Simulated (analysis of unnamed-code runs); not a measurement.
# Polaron hop: hole on O in MnMoO₄

In MnMoO₄ (P2/c) one electron was removed, and the hole traps itself on an O atom with the lattice distorted round it. The picture follows the energy (PBEsol+U, 48 atoms) while all atoms move in a straight line from the structure with the hole on one atom to that with it on another, 2.7 Å away, keeping the lowest state found at each point.

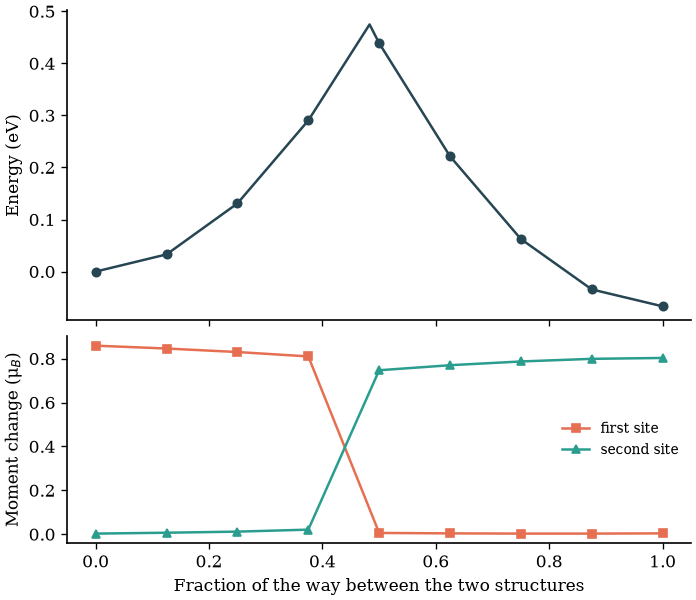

The energy rises to about 0.47 eV, where the state with the hole on the first atom crosses that with it on the second, 0.48 of the way along and the end lies 0.07 eV below the start. At the start the hole sits on the first O atom, whose moment differs from that in the host by 0.86 μB; at the end it sits on the second. The straight line between the structures isn't the lowest path, and only a few of its points were run, so this is a rough figure for the barrier. Both the trapping and the barrier depend on the U that was chosen. The host's structure is taken as given; whether MnMoO₄ has it at room conditions isn't tested.

Unless a measurement is named, the values are calculated.

Measured cost of this study's runs, whether or not they are used above (PBEsol+U, spin-polarised, MnMoO4, 48 atoms, k-mesh 1×1×1, cutoff 420 eV), all on 4 threads of Arm Neoverse V1, shared host:

| run | charge | runs | wall time |
| --- | --- | --- | --- |
| relaxation of atoms | 0 | 1 | 42 s |
| relaxation of atoms | +1 | 2 | 80 s each |
| SCF, from a saved state | +1 | 10 | 12 s to 3 min each |
| SCF | +1 | 1 | 26 s |

Each time is that of one step. Some steps read the files of earlier runs, which need not all be listed here.
